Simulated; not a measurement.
# Electron bands of ZrSeS

ZrSeS, trigonal, space group P3m1 (No. 156), with a = 3.645 Å and c = 5.817 Å. The plot shows bands calculated with the LDA functional (a plane-wave cutoff of 420 eV and 12 × 12 × 6 k-points). Dots are the computed points. Zero is the top of the valence band.

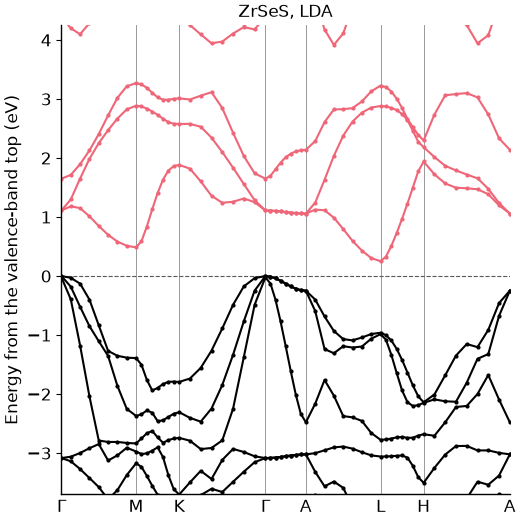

On the lines shown, the highest filled state is at Γ, the lowest empty one at L. That makes an indirect gap of 0.25 eV. Vertical transitions start at 1.11 eV, at Γ. LDA as a rule gives too small a gap, so the measured one is probably larger. Spin–orbit coupling isn't included. Whether ZrSeS takes this structure at room conditions isn't tested here.

| point | highest filled (eV) | lowest empty (eV) | difference (eV) |
| --- | --- | --- | --- |
| Γ | 0.00 | 1.11 | 1.11 |
| M | −1.39 | 0.49 | 1.88 |
| K | −1.79 | 1.88 | 3.68 |
| A | −0.25 | 1.06 | 1.31 |
| L | −0.96 | 0.25 | 1.21 |
| H | −2.14 | 1.94 | 4.08 |

Wall times of the underlying runs (LDA, ZrSeS, 3 atoms, k-mesh 12×12×6, cutoff 420 eV), all on 2 threads of Intel Xeon Platinum 8581C at 2.10GHz (Emerald Rapids), shared host:

| run | dense mesh | wall time |
| --- | --- | --- |
| cell relaxation | – | 18 s |
| SCF, dense-mesh levels and bands, from a saved state | 18×18×10 | 14 s |
